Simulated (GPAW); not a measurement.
# Electron bands of Si

Si in the hexagonal space group P6₃/mmc, a = 3.831 Å and c = 6.333 Å. The plot shows bands calculated in GPAW with the LDA functional (a plane-wave cutoff of 450 eV). Dots are the computed points. Zero is the top of the valence band.

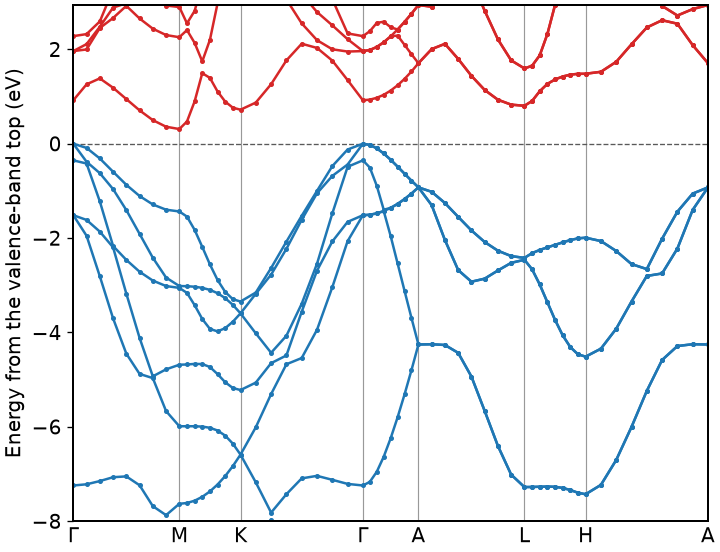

**Where on the path is the highest filled state?** At Γ.

**Where is the bottom of the conduction band?** At M.

**Is the gap on this path direct, and how large is it?** Indirect, 0.31 eV; the smallest vertical gap is 0.92 eV.

LDA as a rule gives too small a gap, so the measured one is probably larger. Si normally takes another structure (Fd3̄m).

The underlying crystal structure is not the ambient form of Si, or its cell was measured under non-ambient conditions.

Wall times in the study that this comes from, which may hold more runs than are used here (GPAW, LDA, Si, 4 atoms, cutoff 450 eV), all on 8 MPI ranks of Intel Xeon 6975P-C (Granite Rapids), shared host:

| run | k-mesh | wall time |
| --- | --- | --- |
| SCF | 6×6×4 | 4.3 s |
| bands | – | 5.2 s |

Each time is that of one step. Some steps read the files of earlier runs, which need not all be listed here.
